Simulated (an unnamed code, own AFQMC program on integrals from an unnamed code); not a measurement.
# BSiH (singlet): AFQMC on the coupled-cluster ladder at distance Si1–B2 = 3.778 Å, 6-31G, part 2 of 3

unnamed code, Gaussian basis, and an in-house AFQMC program on its integrals; all values are calculated; 6-31G, frozen cores. Earlier steps stand in the parts before.

### Step 14. Phaseless AFQMC, single-determinant trial on RHF

It reads the integrals that the CCSD(T) run on this determinant wrote.

Run with:

```console
$ afqmc ham --method phaseless --trial hf --walkers 4000 --populations 20 --least-time 40 --time-step 0.005 --steps-per-block 20 --equilibration-blocks 160 --max-blocks 4000 --target-error 0.0017000000000000001 --factor-cut 1e-05 --seed 6410 --taylor-order 6
```

Output:

```text
orbitals 18  electrons 4 4  factors 95 of 298
reference energy -313.80342027 Eh
CCSD correlation -0.18965566 Eh in 17 cycles, weight of the determinant in the CISD state 0.5267
energy of the start -313.803420 Eh
 block  time / (1/Eh)  mean weight  energy / Eh
     1     0.100  1.0002  -313.815128
     2     0.200  1.0005  -313.825733
     3     0.300  1.0004  -313.834927
     4     0.400  1.0004  -313.843836
     5     0.500  1.0004  -313.851599
     6     0.600  1.0004  -313.859325
     7     0.700  1.0005  -313.865766
     8     0.800  1.0003  -313.871784
     9     0.900  1.0001  -313.877210
    10     1.000  1.0002  -313.882487
    13     1.300  1.0003  -313.895401
    19     1.900  1.0001  -313.914572
    25     2.500  1.0001  -313.931098
    31     3.100  1.0001  -313.940631
    37     3.700  1.0000  -313.949135
    43     4.300  1.0000  -313.947099
    49     4.900  1.0000  -313.948217
    55     5.500  1.0000  -313.954672
    61     6.100  1.0002  -313.961208
    67     6.700  1.0001  -313.955871
    73     7.300  0.9999  -313.951241
    79     7.900  1.0003  -313.951961
    85     8.500  1.0002  -313.956817
    91     9.100  0.9998  -313.956740
    97     9.700  1.0000  -313.960868
   103    10.300  0.9997  -313.954078
   109    10.900  0.9997  -313.954934
   115    11.500  1.0000  -313.960483
   121    12.100  1.0000  -313.955082
   127    12.700  1.0002  -313.954153
   133    13.300  0.9996  -313.957257
   139    13.900  1.0002  -313.958862
   145    14.500  0.9998  -313.955328
   151    15.100  1.0002  -313.954454
   157    15.700  0.9999  -313.950860
   163    16.300  1.0002  -313.957827
   169    16.900  0.9998  -313.957394
   175    17.500  0.9997  -313.948652
   181    18.100  1.0001  -313.954056
   187    18.700  1.0003  -313.955986
   193    19.300  1.0002  -313.959455
   199    19.900  0.9999  -313.952695
   205    20.500  1.0000  -313.952856
   211    21.100  1.0002  -313.956068
   217    21.700  0.9999  -313.955746
   223    22.300  1.0001  -313.952877
   229    22.900  1.0002  -313.950193
   235    23.500  1.0000  -313.951071
error from the spread of 20 populations
energy -313.954623 +/- 0.001439 Eh
```

Hardware: 1 × NVIDIA H100 80GB HBM3 with 2 threads of AMD EPYC 7R13 (Zen 3), shared host.

Energy -8543.1405 ± 0.0392 eV. Caveats: constraint bias not in the error; other roots.

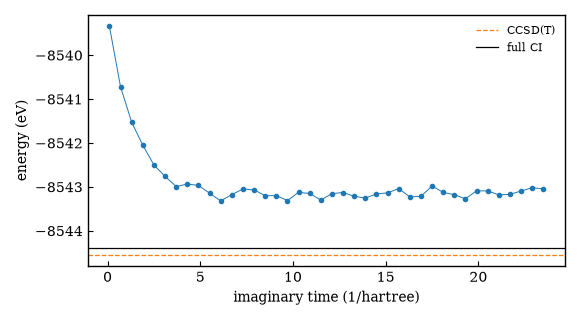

Block energies along the walk.

### Step 15. Phaseless AFQMC, CID trial on RHF (settings varied)

It reads the integrals that the CCSD(T) run on this determinant wrote.

Run with:

```console
$ afqmc ham --method phaseless --trial cid --walkers 20 --populations 1 --least-time 40 --time-step 0.02 --steps-per-block 25 --equilibration-blocks 20 --max-blocks 40 --target-error 0.00136 --factor-cut 1e-06 --seed 990 --taylor-order 6
```

Output:

```text
orbitals 18  electrons 4 4  factors 106 of 298
reference energy -313.80342027 Eh
CCSD correlation -0.18965447 Eh in 17 cycles, weight of the determinant in the CISD state 0.5267
energy of the start -313.998468 Eh
 block  time / (1/Eh)  mean weight  energy / Eh
     1     0.500  0.9918  -313.987601
     2     1.000  0.9984  -313.985812
     3     1.500  0.9968  -313.988763
     4     2.000  0.9984  -313.990996
     5     2.500  1.0044  -313.983548
     6     3.000  0.9903  -313.983501
     7     3.500  0.9962  -313.999849
     8     4.000  1.0019  -313.998364
     9     4.500  1.0006  -313.987036
    10     5.000  0.9960  -313.993080
    11     5.500  0.9962  -314.000835
    12     6.000  1.0042  -314.005852
    13     6.500  1.0050  -314.006402
    14     7.000  1.0034  -314.010031
    15     7.500  0.9946  -313.996112
    16     8.000  1.0059  -313.985927
    17     8.500  0.9902  -313.995316
    18     9.000  0.9993  -313.984551
    19     9.500  0.9901  -313.975293
    20    10.000  1.0081  -313.979545
    21    10.500  1.0026  -314.025231
    22    11.000  0.9984  -313.999911
    23    11.500  0.9995  -313.989529
    24    12.000  1.0010  -313.977899
    25    12.500  0.9927  -313.985226
    26    13.000  0.9982  -313.992435
    27    13.500  1.0014  -313.993260
    28    14.000  1.0000  -313.991122
    29    14.500  1.0080  -314.010275
    30    15.000  1.0007  -314.045952
    31    15.500  0.9972  -314.093919
    32    16.000  0.9902  -313.978554
    33    16.500  0.9845  -313.996272
    34    17.000  1.0028  -314.008332
    35    17.500  1.0171  -314.017837
    36    18.000  0.9923  -313.989439
    37    18.500  0.9941  -314.004664
    38    19.000  1.0053  -313.991470
    39    19.500  1.0069  -313.967970
    40    20.000  1.0090  -313.991540
    41    20.500  0.9562  -313.992756
    42    21.000  1.0037  -313.974514
    43    21.500  0.9976  -313.992404
    44    22.000  1.0038  -314.003841
    45    22.500  0.9999  -314.000069
    46    23.000  1.0126  -314.014593
    47    23.500  0.9939  -313.987803
    48    24.000  1.0055  -313.985722
    49    24.500  0.9911  -314.019831
    50    25.000  1.0104  -314.038783
    51    25.500  0.9985  -313.979252
    52    26.000  1.0038  -313.975698
    53    26.500  1.0053  -314.038713
    54    27.000  1.0009  -314.102506
    55    27.500  1.0246  -314.016881
    56    28.000  1.0034  -313.981192
    57    28.500  1.0060  -314.075257
    58    29.000  0.9943  -314.029304
    59    29.500  1.0024  -313.954714
    60    30.000  0.9906  -313.938310
blocks merged  error / Eh  count
     1  0.005283  40
     2  0.006348  20
     4  0.005196  10
energy -314.003882 +/- 0.006348 Eh
```

Hardware: 1 × NVIDIA H100 80GB HBM3 with 2 threads of AMD EPYC 7R13 (Zen 3), shared host.

Energy -8544.4809 ± 0.1727 eV. The run doesn't count as converged. Caveats: constraint bias not in the error; error not settled; error above the target; other roots.

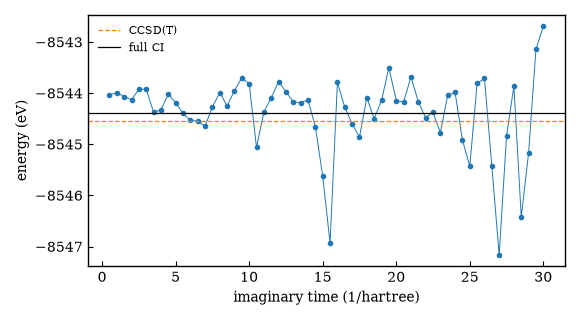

Block energies along the walk.

### Step 16. Free-projection AFQMC, CID trial on RHF (settings varied)

It reads the integrals that the CCSD(T) run on this determinant wrote.

Run with:

```console
$ afqmc ham --method free --trial cid --walkers 20 --time-step 0.05 --max-blocks 30 --target-error 0.00136 --factor-cut 0.001 --seed 2754 --times 0,2,5,8,12 --taylor-order 4
```

Output:

```text
orbitals 18  electrons 4 4  factors 70 of 298
reference energy -313.80342027 Eh
CCSD correlation -0.18969932 Eh in 17 cycles, weight of the determinant in the CISD state 0.5266
repeat  energy at the last time / Eh  error
    10  -313.972341  0.108013
    20  -314.116882  0.085070
    30  -314.042101  0.077684
time / (1/Eh)  energy / Eh  error  mean overlap
  0.00  -313.993849  0.002212  1.7633
  2.00  -313.998217  0.003758  1.6703
  5.00  -314.004528  0.009657  1.7311
  8.00  -314.016492  0.014995  1.5550
 12.00  -314.042101  0.077684  1.4596
energy -314.042101 +/- 0.077684 Eh
```

1 × NVIDIA H100 80GB HBM3 with 2 threads of AMD EPYC 7R13 (Zen 3), shared host.

Energy -8545.5209 ± 2.1139 eV. The run doesn't count as converged. Caveats: remainder of the start not in the error; phase noise grows fast; error above the target; other roots.

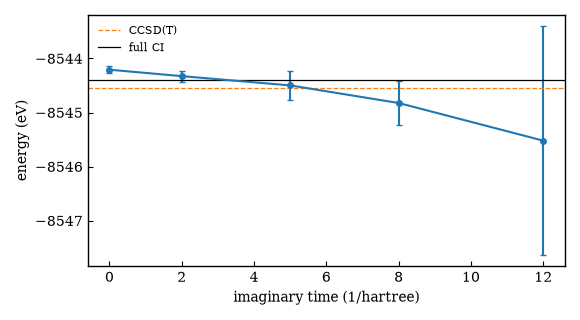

Energy against projection time, with error bars.

### Step 17. UHF

in.yaml reads:

```yaml
crystal:
  periodic: [false, false, false]
  atoms:
    - {symbol: Si, position_ang: [0.000000, 0.000000, 0.754045]}
    - {symbol: B, position_ang: [0.000000, 0.000000, -3.023955]}
    - {symbol: H, position_ang: [0.000000, 0.000000, 2.269910]}
basis:
  gaussian: {orbitals: 6-31G}
magnetization: {spin_polarized: true, initial_magnetization: 0}
hamiltonian: {xc: hf}
output: {orbitals: {seedname: orbitals}}
```

Run with:

```console
$ dft run in.yaml --threads 1 --pin off --events-out ev --progress --plain --max-ram 16896MiB --backend cuda --devices 0, --max-vram 18GiB
```

Output, cut to the lines that bear on the results:

```text
Functional definition: HF
  name "HF"
  cite "Fock, Z. Phys. 61, 126 (1930) doi:10.1007/BF01340294"
  parent pbe
[...]
298 factors; integrals over basis functions are off by at most 2.1e-4 eV
[...]
mean field -8541.98933264 eV, -313.9123180061 hartree, gradient 3.7e-6 eV, S^2 1.004537; 10 other end points of the search recorded, 0 dependent functions left out
reference -8541.98933264 eV, -313.9123180061 hartree; 10, 10 occupied and 14, 14 virtual orbitals, 298 factors
Total energy: -8541.98933264 eV, -313.9123180061 hartree
```

Run time: 3.7 s. Hardware: 1 × NVIDIA H100 80GB HBM3 with 1 thread of AMD EPYC 7R13 (Zen 3), shared host; peak host memory 1.5 GiB.

From the report: ⟨S²⟩ of the determinant 1.005 (pure singlet: 0.00). The determinant is far from a pure spin state, so its energy mixes those of several spin states (harmless only where they are near-degenerate, as at dissociation).

### Step 18. CCSD(T) on UHF

in.yaml: that of step 17 with these lines changed.

```diff
@@ -9,3 +9,2 @@
 magnetization: {spin_polarized: true, initial_magnetization: 0}
-hamiltonian: {xc: hf}
-output: {orbitals: {seedname: orbitals}}
+correlation: {method: ccsd_t, electrons: outside_noble_gas, hamiltonian_folder: ham}
```

Launched as before.

Output, cut to the lines that bear on the results:

```text
Functional definition: HF
  name "HF"
  cite "Fock, Z. Phys. 61, 126 (1930) doi:10.1007/BF01340294"
  parent pbe
[...]
298 factors; integrals over basis functions are off by at most 2.1e-4 eV
[...]
mean field -8541.98933264 eV, -313.9123180061 hartree, gradient 2.2e-6 eV, S^2 1.004537; 42 other end points of the search recorded, 0 dependent functions left out
[...]
6 core orbitals not correlated: weight in the atoms' cores, before any rotation towards them, 1.000 or more for the frozen orbitals, at most 0.000 for the correlated occupied ones
reference -8541.98933264 eV, -313.9123180061 hartree; 4, 4 occupied and 14, 14 virtual orbitals, 298 factors
second order -1.45101366 eV of doubles, -0.00000000 eV of singles
cycle   1  -2.37192132 eV  change    4.9e-7 eV  update   3.3e-6
perturbative correction -0.02153761 eV, -0.0007914926 hartree
Total energy: -8544.38279157 eV, -314.0002759995 hartree
```

Wall time 29 s (1 × NVIDIA H100 80GB HBM3 with 1 thread of AMD EPYC 7R13 (Zen 3), shared host); peak host memory 1.5 GiB.

From the report: ⟨S²⟩ of the determinant 1.005 (pure singlet: 0.00); correlation -2.3935 eV; T1 0.010; largest double amplitude 0.13. The determinant is far from a pure spin state, so its energy mixes those of several spin states (harmless only where they are near-degenerate, as at dissociation).

This run also writes the integrals to the folder ham.

### Step 19. CCSDT(Q) on UHF

in.yaml: that of step 18 with these lines changed.

```diff
@@ -9,2 +9,2 @@
 magnetization: {spin_polarized: true, initial_magnetization: 0}
-correlation: {method: ccsd_t, electrons: outside_noble_gas, hamiltonian_folder: ham}
+correlation: {method: ccsdt_q, electrons: outside_noble_gas}
```

Launched as before.

Output, cut to the lines that bear on the results:

```text
Functional definition: HF
  name "HF"
  cite "Fock, Z. Phys. 61, 126 (1930) doi:10.1007/BF01340294"
  parent pbe
[...]
492 factors; integrals over basis functions are off by at most 1.0e-7 eV
[...]
mean field -8541.98936641 eV, -313.9123192471 hartree, gradient 1.3e-6 eV, S^2 1.004537; 40 other end points of the search recorded, 0 dependent functions left out
[...]
reference -8541.98936641 eV, -313.9123192471 hartree; 4, 4 occupied and 14, 14 virtual orbitals, 492 factors
second order -1.45103771 eV of doubles, -0.00000000 eV of singles
cycle   1  -1.97352585 eV  change   -5.2e-1 eV  update   8.0e-2
[...]
cycle 150  -2.41425084 eV  change    1.5e-7 eV  update   1.7e-7
perturbative correction -0.00975328 eV, -0.0003584265 hartree
Total energy: -8544.41337053 eV, -314.0013997556 hartree
```

Run time: 21 s. Hardware: 1 × NVIDIA H100 80GB HBM3 with 1 thread of AMD EPYC 7R13 (Zen 3), shared host; peak host memory 1.5 GiB.

From the report: ⟨S²⟩ of the determinant 1.005 (pure singlet: 0.00); correlation -2.4240 eV; T1 0.021; largest double amplitude 0.36. The determinant is far from a pure spin state, so its energy mixes those of several spin states (harmless only where they are near-degenerate, as at dissociation).

### Step 20. CCSDTQ on UHF

in.yaml: that of step 19 with these lines changed.

```diff
@@ -9,2 +9,2 @@
 magnetization: {spin_polarized: true, initial_magnetization: 0}
-correlation: {method: ccsdt_q, electrons: outside_noble_gas}
+correlation: {method: ccsdtq, electrons: outside_noble_gas}
```

Launched as before.

Output:

```text
Functional definition: HF
  name "HF"
  cite "Fock, Z. Phys. 61, 126 (1930) doi:10.1007/BF01340294"
  parent pbe
  exchange = exact_x
  correlation = 0
492 factors; integrals over basis functions are off by at most 1.0e-7 eV
mean field evaluation 1: about -8536.6427 eV, gradient 8.5e0 eV
mean field evaluation 2: about -8536.6434 eV, gradient 8.5e0 eV
mean field evaluation 4: about -8538.9313 eV, gradient 2.3e0 eV
mean field evaluation 8: about -8539.0257 eV, gradient 1.8e-1 eV
mean field evaluation 16: about -8539.1245 eV, gradient 6.6e-1 eV
mean field evaluation 32: about -8541.9893 eV, gradient 1.4e-2 eV
mean field evaluation 64: about -8541.9683 eV, gradient 2.8e-1 eV
mean field evaluation 96: about -8539.5957 eV, gradient 9.9e-6 eV
mean field evaluation 128: about -8541.8516 eV, gradient 3.0e-6 eV
mean field evaluation 160: about -8541.9716 eV, gradient 1.0e-4 eV
mean field evaluation 192: about -8541.9716 eV, gradient 1.1e-6 eV
mean field evaluation 224: about -8541.8638 eV, gradient 1.1e-1 eV
mean field evaluation 256: about -8539.6910 eV, gradient 1.6e-1 eV
mean field evaluation 288: about -8541.9834 eV, gradient 1.2e-1 eV
mean field evaluation 320: about -8541.8548 eV, gradient 2.1e-3 eV
mean field evaluation 352: about -8539.8688 eV, gradient 1.8e0 eV
mean field evaluation 384: about -8541.9716 eV, gradient 2.7e-2 eV
mean field evaluation 416: about -8541.9645 eV, gradient 6.7e-1 eV
mean field evaluation 448: about -8541.9894 eV, gradient 3.0e-3 eV
mean field evaluation 480: about -8541.9837 eV, gradient 2.4e-1 eV
mean field evaluation 512: about -8541.4903 eV, gradient 3.6e0 eV
mean field evaluation 544: about -8539.6868 eV, gradient 4.4e-3 eV
mean field evaluation 576: about -8539.7333 eV, gradient 2.2e-1 eV
mean field evaluation 608: about -8539.6930 eV, gradient 3.0e-3 eV
mean field evaluation 640: about -8539.7030 eV, gradient 9.8e-1 eV
mean field evaluation 672: about -8538.5905 eV, gradient 4.5e-5 eV
mean field evaluation 704: about -8541.9894 eV, gradient 2.8e-3 eV
mean field evaluation 736: about -8541.9717 eV, gradient 1.3e-1 eV
mean field evaluation 768: about -8539.6641 eV, gradient 7.1e-1 eV
mean field evaluation 800: about -8539.6867 eV, gradient 1.1e-2 eV
mean field evaluation 832: about -8539.4676 eV, gradient 3.5e0 eV
mean field evaluation 864: about -8539.9069 eV, gradient 2.1e-3 eV
mean field evaluation 896: about -8538.5900 eV, gradient 1.5e-1 eV
mean field evaluation 928: about -8538.6433 eV, gradient 1.1e-2 eV
mean field evaluation 960: about -8538.6076 eV, gradient 3.2e0 eV
mean field evaluation 992: about -8537.8262 eV, gradient 1.2e-1 eV
mean field evaluation 1024: about -8535.6337 eV, gradient 7.4e0 eV
mean field evaluation 1056: about -8541.8523 eV, gradient 1.3e-1 eV
mean field evaluation 1088: about -8539.1787 eV, gradient 1.3e-3 eV
mean field evaluation 1120: about -8540.4623 eV, gradient 4.8e0 eV
mean field evaluation 1152: about -8538.5874 eV, gradient 1.1e0 eV
mean field evaluation 1184: about -8539.6730 eV, gradient 7.6e-3 eV
mean field evaluation 1216: about -8538.5905 eV, gradient 1.6e-4 eV
mean field evaluation 1248: about -8541.9906 eV, gradient 9.8e-2 eV
mean field evaluation 1280: about -8541.7737 eV, gradient 3.1e0 eV
mean field evaluation 1312: about -8541.9892 eV, gradient 3.7e-2 eV
mean field evaluation 1344: about -8541.9716 eV, gradient 4.9e-3 eV
mean field evaluation 1376: about -8541.8516 eV, gradient 3.8e-3 eV
mean field evaluation 1408: about -8539.6730 eV, gradient 1.1e-2 eV
mean field evaluation 1440: about -8539.9069 eV, gradient 9.4e-4 eV
mean field evaluation 1472: about -8539.6729 eV, gradient 2.0e-2 eV
mean field evaluation 1504: about -8539.7308 eV, gradient 5.7e-3 eV
mean field evaluation 1536: about -8538.5046 eV, gradient 2.6e0 eV
mean field evaluation 1568: about -8539.5957 eV, gradient 5.5e-6 eV
mean field evaluation 1600: about -8541.3926 eV, gradient 3.7e0 eV
mean field evaluation 1632: about -8541.9716 eV, gradient 6.1e-5 eV
mean field evaluation 1664: about -8538.5856 eV, gradient 2.8e-3 eV
mean field evaluation 1696: about -8538.7672 eV, gradient 3.1e0 eV
mean field evaluation 1728: about -8539.6729 eV, gradient 2.7e-2 eV
mean field evaluation 1760: about -8538.5905 eV, gradient 2.3e-3 eV
mean field evaluation 1792: about -8538.5905 eV, gradient 7.9e-4 eV
mean field evaluation 1824: about -8541.9893 eV, gradient 2.9e-2 eV
mean field evaluation 1856: about -8541.9749 eV, gradient 2.1e-1 eV
mean field evaluation 1888: about -8541.9894 eV, gradient 1.7e-3 eV
mean field evaluation 1920: about -8541.9715 eV, gradient 3.0e-2 eV
mean field evaluation 1952: about -8540.8960 eV, gradient 3.8e0 eV
mean field evaluation 1984: about -8539.3920 eV, gradient 2.4e-2 eV
mean field evaluation 2016: about -8539.6730 eV, gradient 1.2e-3 eV
mean field evaluation 2048: about -8539.6736 eV, gradient 8.4e-1 eV
mean field evaluation 2080: about -8539.9069 eV, gradient 1.4e-3 eV
mean field evaluation 2112: about -8538.5905 eV, gradient 1.3e-2 eV
mean field evaluation 2144: about -8541.9716 eV, gradient 2.1e-3 eV
mean field evaluation 2176: about -8541.9713 eV, gradient 6.9e-2 eV
mean field evaluation 2208: about -8541.9894 eV, gradient 4.3e-4 eV
mean field evaluation 2240: about -8541.8475 eV, gradient 3.8e-1 eV
mean field evaluation 2272: about -8541.9893 eV, gradient 1.5e-2 eV
mean field evaluation 2304: about -8541.9716 eV, gradient 5.3e-3 eV
mean field evaluation 2336: about -8541.8516 eV, gradient 2.0e-3 eV
mean field evaluation 2368: about -8539.9069 eV, gradient 4.2e-3 eV
mean field evaluation 2400: about -8539.6868 eV, gradient 3.3e-3 eV
mean field evaluation 2432: about -8538.6427 eV, gradient 1.3e-1 eV
mean field evaluation 2464: about -8536.8591 eV, gradient 7.1e0 eV
mean field evaluation 2496: about -8539.9069 eV, gradient 3.3e-4 eV
mean field evaluation 2528: about -8538.8293 eV, gradient 1.4e0 eV
mean field evaluation 2560: about -8539.1782 eV, gradient 1.8e-2 eV
mean field -8541.98936641 eV, -313.9123192471 hartree, gradient 1.3e-6 eV, S^2 1.004537; 40 other end points of the search recorded, 0 dependent functions left out
determinant -8541.98936641 eV, -313.9123192471 hartree, with singles and doubles -8544.36181638 eV, -313.9995051757 hartree
determinant -8541.97162971 eV, -313.9116674354 hartree, with singles and doubles -8544.34402770 eV, -313.9988514536 hartree
determinant -8541.85160418 eV, -313.9072565788 hartree, with singles and doubles -8544.23818196 eV, -313.9949616942 hartree
determinant -8539.90685645 eV, -313.8357884177 hartree, with singles and doubles -8542.88818277 eV, -313.9453501390 hartree
determinant -8539.73085067 eV, -313.8293203247 hartree, with singles and doubles -8542.41620794 eV, -313.9280053841 hartree
determinant -8539.69303310 eV, -313.8279305547 hartree, with singles and doubles -8542.45616565 eV, -313.9294738028 hartree
determinant -8539.68677598 eV, -313.8277006098 hartree, with singles and doubles -8542.70122632 eV, -313.9384796164 hartree
determinant -8539.67296343 eV, -313.8271930080 hartree, with singles and doubles -8542.66501786 eV, -313.9371489799 hartree
determinant -8539.59572053 eV, -313.8243543836 hartree, with singles and doubles -8543.48972051 eV, -313.9674562436 hartree
determinant -8539.39197994 eV, -313.8168670549 hartree, with singles and doubles -8542.87588383 eV, -313.9448981615 hartree
determinant -8539.17868808 eV, -313.8090287239 hartree, with singles and doubles -8543.09358540 eV, -313.9528985466 hartree
determinant -8539.05944387 eV, -313.8046465797 hartree, with singles and doubles -8540.09222657 eV, -313.8426006439 hartree
determinant -8538.85661032 eV, -313.7971925844 hartree, with singles and doubles -8541.21529459 eV, -313.8838726326 hartree
determinant -8538.76581301 eV, -313.7938558447 hartree, with singles and doubles -8542.76430959 eV, -313.9407978837 hartree
determinant -8538.71970968 eV, -313.7921615786 hartree, with singles and doubles -8541.44305994 eV, -313.8922428547 hartree
determinant -8538.64337197 eV, -313.7893562197 hartree, with singles and doubles -8540.98255859 eV, -313.8753197422 hartree
determinant -8538.59048272 eV, -313.7874125756 hartree, with singles and doubles -8540.90445364 eV, -313.8724494382 hartree
determinant -8538.58557220 eV, -313.7872321172 hartree, with singles and doubles -8543.17363586 eV, -313.9558403468 hartree
determinant -8541.98936641 eV, -313.9123192471 hartree, with singles and doubles -8544.36128634 eV, -313.9994856970 hartree
determinant -8541.97162971 eV, -313.9116674354 hartree, with singles and doubles -8544.34392069 eV, -313.9988475209 hartree
determinant -8541.85160418 eV, -313.9072565788 hartree, with singles and doubles -8544.23852338 eV, -313.9949742412 hartree
determinant -8539.02607220 eV, -313.8034201935 hartree, with singles and doubles -8543.55172507 eV, -313.9697348689 hartree
6 core orbitals not correlated: weight in the atoms' cores, before any rotation towards them, 1.000 or more for the frozen orbitals, at most 0.000 for the correlated occupied ones
[... 1 line left out ...]
second order -1.45103771 eV of doubles, -0.00000000 eV of singles
[... 326 lines left out ...]
the amplitudes didn't converge, or were refused; trying again from the screening CCSD amplitudes
[... 323 lines left out ...]
Error: not converged in 300 cycles: update norm 2.012e-4, energy change 5.279e-6 eV, smallest ratio of the change in the update to the step in singles and doubles: 1.2e-3
```

Run time: 2.6 min. Hardware: 1 × NVIDIA H100 80GB HBM3 with 1 thread of AMD EPYC 7R13 (Zen 3), shared host; peak host memory 1.5 GiB.

The run did not converge; it gives no energy for the table.

(Part 2 of 3 ends here.)
